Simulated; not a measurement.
# MnS (P6_3mc): which electronic and magnetic state is lowest

Aim: start MnS (P6_3mc) from several magnetic orders or shell fillings at one geometry and see which ends lowest.

The COD entry's cell or inner coordinates are ideal or old and differ from later refinements, so a difference from it is no clean test against experiment.

Program: an electronic-structure code. Level of theory: DFT PBE, scalar-relativistic, plane waves, PAW. These are calculated values, not measurements.

**1. The starting structure**

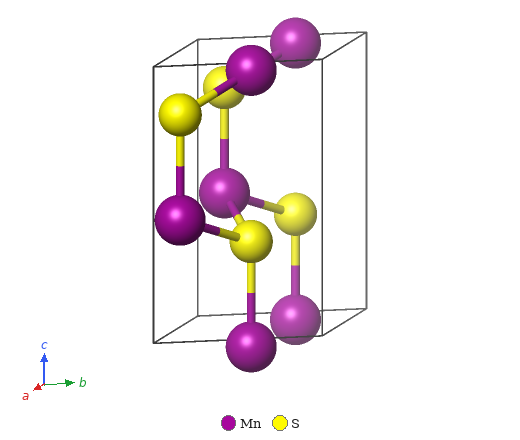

The starting structure, seen slightly off an axis (manganese purple, sulfur yellow). 2×1×1 cells are drawn.

As a file:

```xyz
4
Lattice="3.9897 0.0000 0.0000 -1.9949 3.4552 0.0000 0.0000 0.0000 6.3878" Properties=species:S:1:pos:R:3 pbc="T T T"
Mn    0.0000    2.3035    0.0129
Mn    1.9949    1.1517    3.2068
S     0.0000    2.3035    2.4464
S     1.9949    1.1517    5.6403
```

Origin of the cell: volume kept, shape and atoms relaxed. At PBE, an earlier run found 1.36 GPa for this cell of 22.015 Å³/atom (10×10×6 mesh), no gap, moments in the atoms' spheres Mn 4.19; S 0.14 μB.

**2. No spin polarisation**

input.yaml reads:

```yaml
crystal:
  lattice:
    - [3.9897258889, -1.0e-10, 0.0]
    - [-1.9948629444, 3.4552039739, 0.0]
    - [0.0, 0.0, 6.3878256571]
  atoms:
    - { symbol: Mn, position: [0.3333333333, 0.6666666667, 0.0020232961] }
    - { symbol: Mn, position: [0.6666666667, 0.3333333333, 0.5020232961] }
    - { symbol: S, position: [0.3333333333, 0.6666666667, 0.3829767039] }
    - { symbol: S, position: [0.6666666667, 0.3333333333, 0.8829767039] }
basis:
  ecutwfc: 420
  ecutrho_ratio: 4
kpoints:
  mp_grid: { grid: [10, 10, 6] }
hamiltonian:
  xc: pbe
scf:
  occupations: { method: gaussian, width: 0.05 }
output:
  forces: true
  stress: true
  eigenvalues: true
```

The run is started by

```bash
> dft run input.yaml --threads 4 --pin off --max-ram 9216MiB --backend cpu --events-out ev --progress --plain --runs-dir out
```

Output, cut to the lines that bear on the results:

```text
Warning: RAYON_NUM_THREADS=4 ignored (pool sized by the plan → 4); use --threads N
[...]
Pseudopotentials: kind: paw
Pseudopotential: Mn, paw, valence charge 15, recommended cutoff 420 eV (normal), Mn.paw
Pseudopotential: S, paw, valence charge 6, recommended cutoff 420 eV (normal), S.paw
Functional definition: PBE
[...]
Crystal: 4 atoms, lattice volume = 88.058 Å³
Basis set: ecut = 420 eV, 1737 PW (Γ), exchange–correlation on 54×54×90 points (8 copies of the dense FFT grid, shifted against one another)
Bands: 26, of which v1, the nominal top of the filled ones, is band 21 counted from 1 (20 counted from 0)
Symmetry: 12 space group operations
Space group: P63mc (ITA 186), of the structure as read, at distance tolerance 4.4e-5 Å
k-points: 56 of 600 (time reversal used)
[...]
SCF iter   1: F=—  HF=-9600.311259 eV  |F-HF|=—  |Δ(HF+E_count)|=         —  Δρ=1.04e-2  dr2=2.36e-2  ethr=1.77e-3  ⟨swp⟩=5.7  Hψ=5734  notcnv=0
[...]
SCF iter   7: F=-9600.309042 eV  HF=-9600.309042 eV  |F-HF|=7.17e-9  |Δ(HF+E_count)|=   4.38e-8  Δρ=4.99e-6  dr2=2.54e-8  ethr=2.38e-10  ⟨swp⟩=5.8  Hψ=6340  notcnv=0
[...]
SCF converged after 7 iterations
Free energy (F): -9600.309042 eV
[...]
E sigma→0 (E₀):  -9600.303428 eV
Entropy (-TS):   -0.011228 eV (-2.807 meV/atom)
Fermi energy:    6.792843 eV
[...]
--- Forces (eV/Å), atoms counted from 1 ---
  atom   1  Mn    -0.00000000    -0.00000000     0.10844150
  atom   2  Mn     0.00000000     0.00000000     0.10844150
  atom   3  S      0.00000000     0.00000000    -0.10846630
  atom   4  S     -0.00000000    -0.00000000    -0.10846630
[...]
--- Stress (GPa, compression-positive) ---
      -20.844764       0.000000       0.000000
        0.000000     -20.844764      -0.000000
        0.000000      -0.000000     -19.306231
  P = ⅓ Tr σ = -20.3319 GPa (-203.319 kbar)
--- Band table (eV; the first three rows and the last of 56) ---
  k-point 0: bands = ["-72.1000", "-72.0998", "-40.9093", "-40.9052", "-40.8647", "-40.8647", "-40.8640", "-40.8640", "-6.8273", "-6.1871", "1.7448", "3.2702", "3.2702", "3.3053", "3.3053", "3.3866", "6.2121", "6.2121", "6.5703", "6.5703", "6.6445", "7.9659", "7.9659", "8.5511", "8.7782", "8.8389"]
[...]
```

Run time: 1.9 s. Hardware: 4 threads of Intel Xeon Platinum 8488C (Sapphire Rapids), shared host; peak memory 0.45 GiB.

In short: volume 22.015 Å³/atom, pressure -20.33 GPa, metallic.

**3. Antiferromagnetic in the cell, signs +-**

input.yaml, as its differences from that of step 2:

```diff
@@ -6,4 +6,4 @@
   atoms:
-    - { symbol: Mn, position: [0.3333333333, 0.6666666667, 0.0020232961] }
-    - { symbol: Mn, position: [0.6666666667, 0.3333333333, 0.5020232961] }
+    - { symbol: Mn, position: [0.3333333333, 0.6666666667, 0.0020232961], spin: 5.0 }
+    - { symbol: Mn, position: [0.6666666667, 0.3333333333, 0.5020232961], spin: -5.0 }
     - { symbol: S, position: [0.3333333333, 0.6666666667, 0.3829767039] }
@@ -23 +23,8 @@
   eigenvalues: true
+  populations: true
+  write_density: true
+  write_potential: true
+  elf: true
+  volumetric_format: npy
+magnetization:
+  spin_polarized: true
```

The run is started by

```bash
> dft run input.yaml --threads 4 --pin off --max-ram 9216MiB --backend cpu --events-out ev --progress --plain --runs-dir out
```

Output:

```text
Warning: RAYON_NUM_THREADS=4 ignored (pool sized by the plan → 4); use --threads N
Engine: dft, x86_64-unknown-linux-gnu
Pseudopotentials: kind: paw
Pseudopotential: Mn, paw, valence charge 15, recommended cutoff 420 eV (normal), Mn.paw
Pseudopotential: S, paw, valence charge 6, recommended cutoff 420 eV (normal), S.paw
Functional definition: PBE
  parameter kappa = 0.804
  parameter beta = 0.06672455060314922
  exchange = pbe_x(kappa = kappa, mu = beta*pi^2/3)
  correlation = pbe_c(beta = beta)
Crystal: 4 atoms, lattice volume = 88.058 Å³
Basis set: ecut = 420 eV, 1737 PW (Γ), exchange–correlation on 54×54×90 points (8 copies of the dense FFT grid, shifted against one another)
Bands: 32, of which v1, the nominal top of the filled ones, is band 21 counted from 1 (20 counted from 0)
Symmetry: 6 space group operations
Space group: P3m1 (ITA 156), of the structure as read, at distance tolerance 4.4e-5 Å
Magnetic group: BNS 186.206 (UNI 1436), of the structure as read, at distance tolerance 4.4e-5 Å
k-points: 72 of 600 (time reversal used)
Non-local potential: Mn, projectors of the file, l = 0: 3, l = 1: 2, l = 2: 3, l = 3: 1
Non-local potential: S, projectors of the file, l = 0: 2, l = 1: 2, l = 2: 2
PAW form: soft (Blöchl's): semilocal exchange-correlation on the pseudo side does not see the compensation charge
PAW one-centre angular grid: Mn, 590 points (default); XC on 64 Gauss nodes
PAW one-centre angular grid: S, 110 points (default); XC on 64 Gauss nodes
Initial density: superposition of atomic densities (chi_scale 0.1, normalization cell, long waves kept (reshape's long-wave potential 0.00 eV rms))
Starting moments: Σ|m| = 10 μB on 2 of 4 sites
Starting magnetic order: altermagnet, g-wave, bulk spin-momentum locking; spin-degenerate planes through Γ normal to [0 0 1], [1 -1 0], [1 2 0], [2 1 0] of the run's lattice
Initial wavefunctions: pseudopotential atomic-orbital guess
Functional: x = pbe(κ = 0.804, μ = 0.2195149727645171), c = pbe(β = 0.06672455060314922)
SCF iter   1: F=—  HF=-9604.031283 eV  |F-HF|=—  |Δ(HF+E_count)|=         —  Δρ=3.98e-2 (↑3.98e-2 ↓3.98e-2)  dr2=4.61e0  dr2_m=1.06e-1  M=0.000 μB ∫|m|=9.228 μB  β_m=0.30  ethr=3.10e-3  ⟨swp⟩=5.0  Hψ=17810  notcnv=0  defer=5
Mixer restart at iter 1: flushing history
preconditioner: auto → Resta (q_TF=auto, 2.412 Å⁻¹)  ε∞=6.6  [insulator: Δε(μ)=0.758 eV  Ē_g=8.546 eV  σ=0.050 eV  W_gap=1.00  n_scr=22 (ndim 8)  ℏωp=20.2 eV  f_vac=0.005  D(μ)=0.00/eV (n_scr^D=0)  ε∞_Penn≈6.6]
spin=Collinear: Resta preconditioning applied to the charge; magnetization (m = ρ↑ − ρ↓) channel mixes plain (no charge-response kernel on spin).
SCF iter   2: F=—  HF=-9603.952256 eV  |F-HF|=—  |Δ(HF+E_count)|=   7.90e-2  Δρ=2.06e-2 (↑2.06e-2 ↓2.06e-2)  dr2=1.15e0  dr2_m=1.18e-1  M=0.000 μB ∫|m|=9.248 μB  β_m=0.42  ethr=3.10e-3  ⟨swp⟩=3.5  Hψ=9319  notcnv=0  defer=814
SCF iter   3: F=—  HF=-9604.094720 eV  |F-HF|=—  |Δ(HF+E_count)|=   1.42e-1  Δρ=1.12e-2 (↑1.12e-2 ↓1.12e-2)  dr2=2.21e-1  dr2_m=6.61e-2  M=0.000 μB ∫|m|=9.219 μB  β_m=0.70  ethr=2.74e-3  ⟨swp⟩=2.0  Hψ=6219  notcnv=0  defer=814
SCF iter   4: F=—  HF=-9604.089227 eV  |F-HF|=—  |Δ(HF+E_count)|=   5.49e-3  Δρ=2.99e-3 (↑2.98e-3 ↓2.99e-3)  dr2=2.25e-2  dr2_m=4.00e-4  M=0.000 μB ∫|m|=9.210 μB  β_m=0.81  ethr=5.26e-4  ⟨swp⟩=2.1  Hψ=8060  notcnv=0  defer=795
SCF iter   5: F=—  HF=-9604.099229 eV  |F-HF|=—  |Δ(HF+E_count)|=   1.00e-2  Δρ=6.69e-4 (↑6.68e-4 ↓6.69e-4)  dr2=2.16e-3  dr2_m=2.65e-5  M=0.000 μB ∫|m|=9.219 μB  β_m=0.91  ethr=5.35e-5  ⟨swp⟩=2.4  Hψ=7437  notcnv=0  defer=791
SCF iter   6: F=—  HF=-9604.101492 eV  |F-HF|=—  |Δ(HF+E_count)|=   2.26e-3  Δρ=3.21e-4 (↑3.21e-4 ↓2.31e-4)  dr2=2.77e-4  dr2_m=6.38e-6  M=0.000 μB ∫|m|=9.222 μB  β_m=0.95  ethr=5.15e-6  ⟨swp⟩=2.0  Hψ=6851  notcnv=0  defer=791
SCF iter   7: F=—  HF=-9604.101764 eV  |F-HF|=—  |Δ(HF+E_count)|=   2.72e-4  Δρ=2.07e-4 (↑2.07e-4 ↓1.45e-4)  dr2=7.82e-5  dr2_m=4.17e-6  M=0.000 μB ∫|m|=9.222 μB  β_m=0.78  ethr=6.59e-7  ⟨swp⟩=2.0  Hψ=7487  notcnv=0  defer=791
SCF iter   8: F=—  HF=-9604.101749 eV  |F-HF|=—  |Δ(HF+E_count)|=   1.53e-5  Δρ=7.00e-5 (↑3.66e-5 ↓7.00e-5)  dr2=8.67e-6  dr2_m=5.53e-7  M=0.000 μB ∫|m|=9.222 μB  β_m=0.85  ethr=1.86e-7  ⟨swp⟩=2.5  Hψ=7212  notcnv=0  defer=791
SCF iter   9: F=—  HF=-9604.101762 eV  |F-HF|=—  |Δ(HF+E_count)|=   1.33e-5  Δρ=1.14e-5 (↑1.14e-5 ↓1.09e-5)  dr2=5.36e-7  dr2_m=2.90e-9  M=0.000 μB ∫|m|=9.222 μB  β_m=0.93  ethr=2.06e-8  ⟨swp⟩=2.0  Hψ=6344  notcnv=0  defer=791
SCF iter  10: F=—  HF=-9604.101763 eV  |F-HF|=—  |Δ(HF+E_count)|=   1.06e-6  Δρ=2.63e-6 (↑2.63e-6 ↓2.49e-6)  dr2=2.92e-8  dr2_m=2.00e-10  M=0.000 μB ∫|m|=9.222 μB  β_m=0.96  ethr=1.28e-9  ⟨swp⟩=2.0  Hψ=6436  notcnv=0  defer=791
SCF iter  11: F=-9604.101763 eV  HF=-9604.101763 eV  |F-HF|=4.42e-10  |Δ(HF+E_count)|=   5.10e-8  Δρ=7.99e-7 (↑7.05e-7 ↓7.99e-7)  dr2=1.93e-9  dr2_m=1.62e-11  M=0.000 μB ∫|m|=9.222 μB  ethr=6.95e-11  ⟨swp⟩=10.6  Hψ=32835  notcnv=0
SCF 1 converged in 11 iterations: F = -9604.101763 eV  dr2 = 1.93e-9
SCF converged after 11 iterations
Magnetization: 0.0000 μB (21.0000 up, 21.0000 down)
Absolute magnetization: 9.2226 μB (∫|ρ↑−ρ↓|, with the PAW one-centre terms)
Spin contamination: 4.7320 ħ² per cell (⟨S²⟩ above its minimum at these occupations)
Per-site moments (μB) at R_I (Å): [(4.045620854413733, 1.0006210519539716), (-4.04562092948752, 1.0006210519539716), (-0.05153667330904963, 1.0006210519539716), (0.051536973057928585, 1.0006210519539716)]
Free energy (F): -9604.101763 eV
Harris-Foulkes:  -9604.101763 eV  (|F-HF|=4.42e-10)
Internal energy: -9604.101763 eV  (E = F + TS)
E sigma→0 (E₀):  -9604.101763 eV
Fermi energy:    7.413404 eV
--- Per-component energies (eV) ---
  E_band       = -712.912591
  E_kinetic    = 811.344973
  E_local      = -5610.306476  (includes V_loc(G=0)·N_el)
  E_nonlocal   = 559.046498
  E_hartree    = 2305.087763
  E_xc         = -415.762912
  E_vxc        = -457.937519  (∫ρ·V_xc dr)
  E_paw        = -3812.885310  (= ΣΔE_a)
  E_vpaw       = -625.238498  (= ΣTr[D̂ρ^β])
  E_aug_tail   = -0.000016  (compensation charges beyond the density's cutoff)
  E_ewald      = -3440.626283
  E_smearing   = -0.000000  (= −TS)
  E_closure    = -0.000000  (closes the sum)
  Σ components = -9604.101763   (vs F -9604.101763, Δ=0.00e0)
--- Forces (eV/Å), atoms counted from 1 ---
  atom   1  Mn    -0.00000000     0.00000000     0.38009668
  atom   2  Mn     0.00000000    -0.00000000     0.38009541
  atom   3  S      0.00000000     0.00000000    -0.38009551
  atom   4  S      0.00000000    -0.00000000    -0.38009668
  max |Σ_I F_I| component: 1.08e-7 eV/Å
--- Stress (GPa, compression-positive) ---
       -0.566381      -0.000000       0.000000
        0.000000      -0.566381       0.000000
        0.000000       0.000000      -3.786359
  P = ⅓ Tr σ = -1.6397 GPa (-16.397 kbar)
--- Band table (eV; the first three rows and the last of 144) ---
  k-point 0 ↑: bands = ["-74.3852", "-69.8151", "-43.1480", "-43.1480", "-43.1108", "-38.6601", "-38.6505", "-38.6505", "-6.3599", "-5.6581", "2.0046", "2.7561", "2.7561", "3.2577", "3.8578", "3.8578", "4.6161", "4.6161", "6.1695", "7.0190", "7.0190", "8.4710", "8.4710", "8.8562", "9.5256", "10.1124", "10.1124", "10.8748", "13.4662", "13.4662", "14.1162", "14.9331"]
  k-point 1 ↑: bands = ["-74.3852", "-69.8151", "-43.1480", "-43.1480", "-43.1108", "-38.6601", "-38.6505", "-38.6505", "-6.3195", "-5.7079", "2.0705", "2.7548", "2.7548", "3.1825", "3.8407", "3.8407", "4.6419", "4.6419", "6.1402", "7.0188", "7.0188", "8.4902", "8.4902", "8.9268", "9.7111", "10.0661", "10.0661", "10.8674", "13.4866", "13.4866", "13.8177", "14.7717"]
  k-point 2 ↑: bands = ["-74.3852", "-69.8151", "-43.1480", "-43.1480", "-43.1108", "-38.6601", "-38.6505", "-38.6505", "-6.2092", "-5.8367", "2.2456", "2.7522", "2.7522", "2.9819", "3.8095", "3.8095", "4.6910", "4.6910", "6.1098", "7.0182", "7.0182", "8.5319", "8.5319", "9.0903", "9.9713", "9.9713", "10.0156", "10.9185", "13.3843", "13.5491", "13.5491", "14.1844"]
  k-point 71 ↓: bands = ["-74.3851", "-69.8149", "-43.1499", "-43.1493", "-43.1105", "-38.6598", "-38.6533", "-38.6523", "-5.5981", "-5.4888", "2.0988", "2.3070", "2.6419", "3.1542", "3.3563", "3.9294", "4.3000", "4.7604", "5.1863", "5.4943", "6.0132", "7.8064", "8.3103", "8.6637", "8.9629", "9.1889", "12.1827", "12.4599", "13.0119", "13.5525", "13.8791", "14.6434"]
--- Löwdin populations: 4 sites ---
  site symbol       q [e]    m [muB]
     0     Mn     14.0006     4.4324
     1     Mn     14.0006    -4.4324
     2      S      6.8463    -0.1238
     3      S      6.8462     0.1238
  spilling = 0.007292 (of n_electrons = 42.000000)
```

It took 9.4 s on 4 threads of Intel Xeon Platinum 8488C (Sapphire Rapids), shared host; peak memory 0.65 GiB.

In short: volume 22.015 Å³/atom, pressure -1.64 GPa, mesh gap 0.79 eV, moments in the atoms' spheres Mn 4.05, -4.05; S -0.05, 0.05 μB.

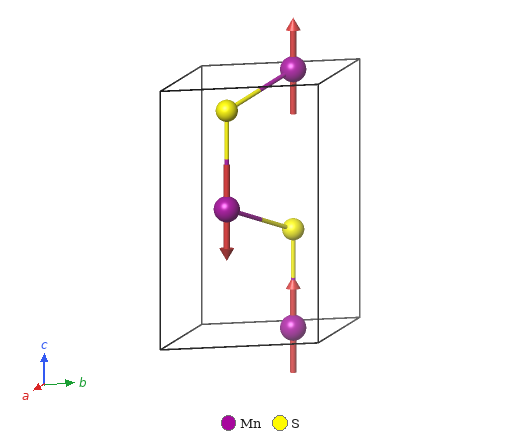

Spin moments on the atoms; the longest arrow is 4.05 μB, and the direction is arbitrary without spin–orbit coupling.

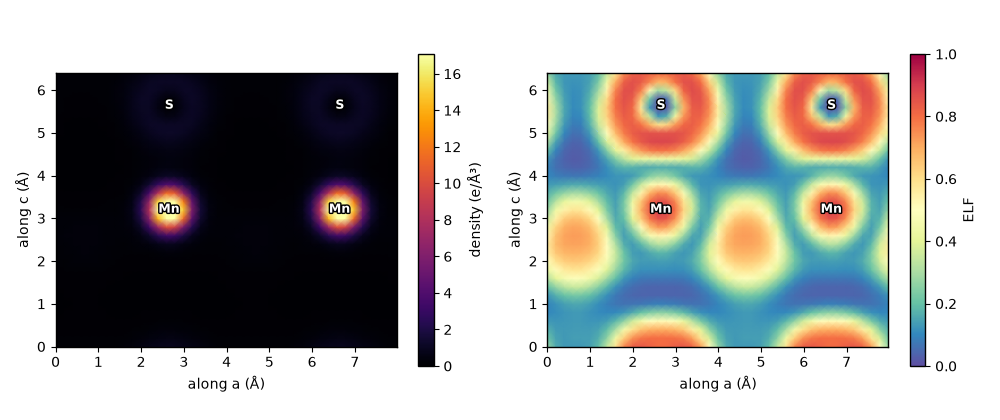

Density (left) and ELF (right) in a lattice plane of the grid's cell (edges 3.99 and 6.39 Å, at 0.333 of the third edge), which holds Mn and S. Only atoms in the plane are labelled; the density scale stops at 17.08 e/Å³. Both are smooth fields of the valence electrons: close to the nuclei they are not physical.

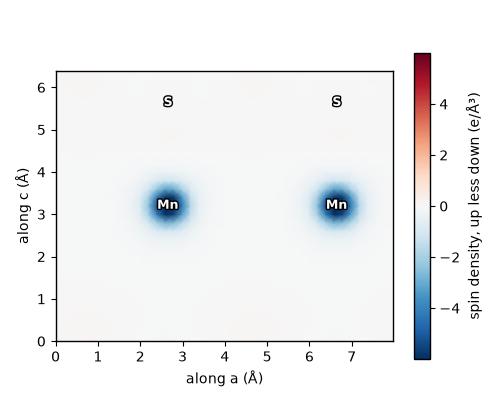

Spin density in a lattice plane of the grid's cell (edges 3.99 and 6.39 Å, at 0.333 of the third edge), which holds Mn and S.

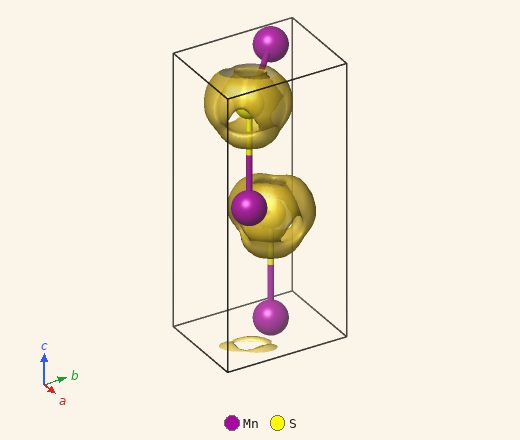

Surface of ELF = 0.83, drawn in one cell.

The highest ELF values outside the cores: 0.89 on the S–Mn line, 0.8 Å from S.

**4. Small parallel starting moments**

input.yaml reads:

```yaml
crystal:
  lattice:
    - [3.9897258889, -1.0e-10, 0.0]
    - [-1.9948629444, 3.4552039739, 0.0]
    - [0.0, 0.0, 6.3878256571]
  atoms:
    - { symbol: Mn, position: [0.3333333333, 0.6666666667, 0.0020232961], spin: 0.5 }
    - { symbol: Mn, position: [0.6666666667, 0.3333333333, 0.5020232961], spin: 0.5 }
    - { symbol: S, position: [0.3333333333, 0.6666666667, 0.3829767039] }
    - { symbol: S, position: [0.6666666667, 0.3333333333, 0.8829767039] }
basis:
  ecutwfc: 420
  ecutrho_ratio: 4
kpoints:
  mp_grid: { grid: [10, 10, 6] }
hamiltonian:
  xc: pbe
scf:
  occupations: { method: gaussian, width: 0.05 }
output:
  forces: true
  stress: true
  eigenvalues: true
  populations: true
magnetization:
  spin_polarized: true
```

The run is started by

```bash
> dft run input.yaml --threads 4 --pin off --max-ram 9216MiB --backend cpu --events-out ev --progress --plain --runs-dir out
```

Output, cut to the lines that bear on the results:

```text
Warning: RAYON_NUM_THREADS=4 ignored (pool sized by the plan → 4); use --threads N
[...]
Pseudopotentials: kind: paw
Pseudopotential: Mn, paw, valence charge 15, recommended cutoff 420 eV (normal), Mn.paw
Pseudopotential: S, paw, valence charge 6, recommended cutoff 420 eV (normal), S.paw
Functional definition: PBE
[...]
Crystal: 4 atoms, lattice volume = 88.058 Å³
Basis set: ecut = 420 eV, 1737 PW (Γ), exchange–correlation on 54×54×90 points (8 copies of the dense FFT grid, shifted against one another)
Bands: 26, of which v1, the nominal top of the filled ones, is band 21 counted from 1 (20 counted from 0)
Symmetry: 12 space group operations
Space group: P63mc (ITA 186), of the structure as read, at distance tolerance 4.4e-5 Å
Magnetic group: BNS 186.203 (UNI 1433), of the structure as read, at distance tolerance 4.4e-5 Å
k-points: 56 of 600 (time reversal used)
[...]
Starting moments: Σ|m| = 1 μB on 2 of 4 sites
[...]
WARN: an SCF from antiferromagnetic starting moments (-4.37, 4.37, 0.00, 0.00 Bohr magnetons, atom by atom) was not made, by what the run has read of turns of its moments that order reads lower: the deck asks for what bars it, or types moments that do (magnetization.spin_polarized, in the [...]
Spin contamination: 0.0242 ħ² per cell (⟨S²⟩ above its minimum at these occupations)
Per-site moments (μB) at R_I (Å): [(4.190194939068302, 1.0006210519539716), (4.1901949390683075, 1.0006210519539716), (0.13816947228784812, 1.0006210519539716), (0.13816947228784754, 1.0006210519539716)]
Free energy (F): -9603.715129 eV
[...]
E sigma→0 (E₀):  -9603.714583 eV
Entropy (-TS):   -0.001091 eV (-0.273 meV/atom)
Fermi energy:    7.558088 eV
[...]
--- Forces (eV/Å), atoms counted from 1 ---
  atom   1  Mn    -0.00000000     0.00000000     0.00323416
  atom   2  Mn     0.00000000    -0.00000000     0.00323416
  atom   3  S     -0.00000000     0.00000000    -0.00325766
  atom   4  S      0.00000000    -0.00000000    -0.00325766
[...]
--- Stress (GPa, compression-positive) ---
        1.301647      -0.000000       0.000000
       -0.000000       1.301647      -0.000000
        0.000000      -0.000000       1.461853
  P = ⅓ Tr σ = 1.3550 GPa (13.550 kbar)
--- Band table (eV; the first three rows and the last of 112) ---
[...]
--- Löwdin populations: 4 sites ---
  site symbol       q [e]    m [muB]
     0     Mn     13.9413     4.5829
     1     Mn     13.9413     4.5829
     2      S      6.9019     0.3000
     3      S      6.9019     0.3000
  spilling = 0.007467 (of n_electrons = 42.000000)
```

Caution: the run may have ended on a state that is not the lowest.

Wall time 8.1 s (4 threads of Intel Xeon Platinum 8488C (Sapphire Rapids), shared host); peak memory 0.58 GiB.

Read off: volume 22.015 Å³/atom, pressure 1.36 GPa, a metal on this mesh, moments in the atoms' spheres Mn 4.19; S 0.14 μB.

The typed moments are small, but the first cycle already holds 9.5 μB per cell: the program filled the open shells as in the free atom, so this is no test of a weak start.

**5. The magnetic starts side by side**

Energies have the smearing extrapolated to zero.

| start | from the base state (meV/atom) | gap (eV) | pressure (GPa) | moments in spheres (μB) |
| --- | --- | --- | --- | --- |
| ferromagnetic | 0.0 | metal | 1.36 | Mn 4.19; S 0.14 |
| no spin polarisation | 852.8 | metal | -20.33 | none |
| antiferromagnetic in the cell, signs +- | -96.8 | 0.79 | -1.64 | Mn 4.05, -4.05; S -0.05, 0.05 |
| small parallel starting moments | 0.0 | metal | 1.36 | Mn 4.19; S 0.14 |

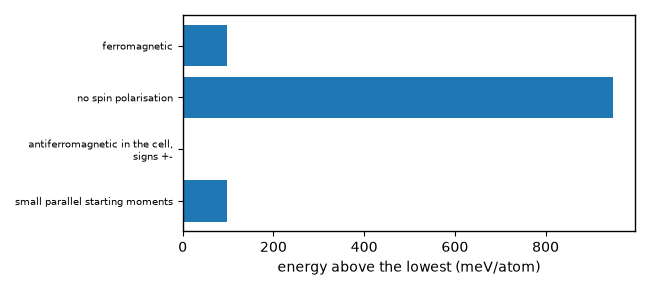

Energy of each magnetic start above the lowest.

**6. Summary of results**

| quantity | value |
| --- | --- |
| lowest magnetic start | antiferromagnetic in the cell, signs +- |
| next in this table | 96.8 meV/atom higher |

**Reading.** The lowest state comes from the start «antiferromagnetic in the cell, signs +-»; the next lies 96.8 meV/atom higher. At this cell, forbidding spin polarisation costs 950 meV/atom. Only a few orders and starts were tried, so a lower state isn't excluded.
